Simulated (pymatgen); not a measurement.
# CsHgBr₃: X-ray and neutron lines compared

CsHgBr₃, cubic, space group Pm3̄m (No. 221); a = 5.770 Å. Both patterns were computed from this one structure by kinematic theory, for Cu Kα₁ radiation (1.5406 Å) and neutrons of 2.0775 Å (nuclear scattering alone). The axis d doesn’t depend on the wavelength, so lines of the same planes stand at the same place.

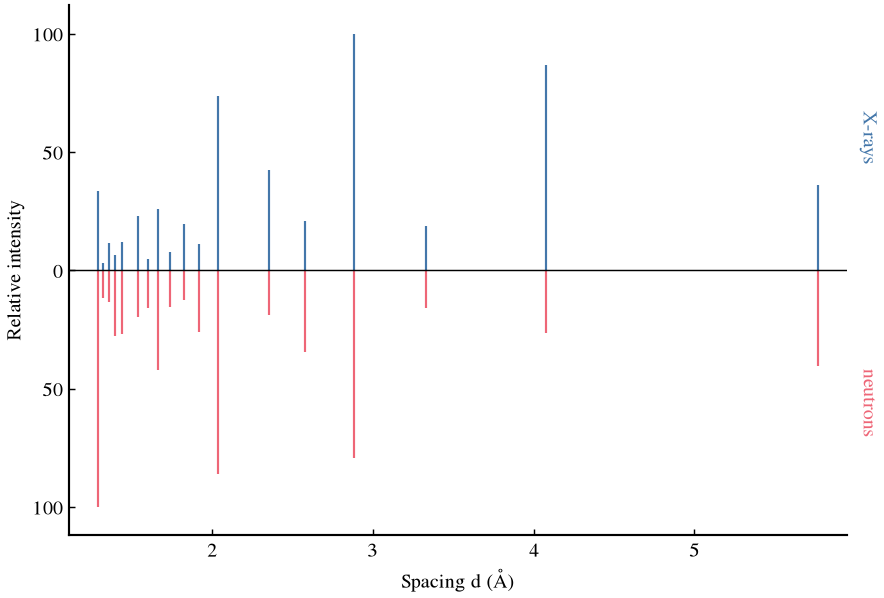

In the range that both cover, (200) (d = 2.885 Å) is the strongest line with X-rays and (420) (d = 1.290 Å) with neutrons. (420) goes from 33 % with X-rays to 100 % with neutrons. (110) goes from 87 % with X-rays to 26 % with neutrons. X-rays scatter from electrons, so Hg with 80 of them outweighs Br with 35, and the atoms' scattering falls off towards small d. Neutrons scatter from nuclei, without such a fall-off, and with scattering lengths that have nothing to do with the number of electrons: 12.7 fm for Hg, 5.4 fm for Cs and 6.8 fm for Br. Both patterns are scaled to their strongest line in the range shown; lines under about 0.5 % are missing.

Measured cost of the runs behind these results (pymatgen, CsHgBr3), all on 1 thread of Arm Neoverse V2, shared host:

| run | wall time |
| --- | --- |
| X-ray powder pattern | 1.4 s |
| neutron powder pattern | 1.4 s |
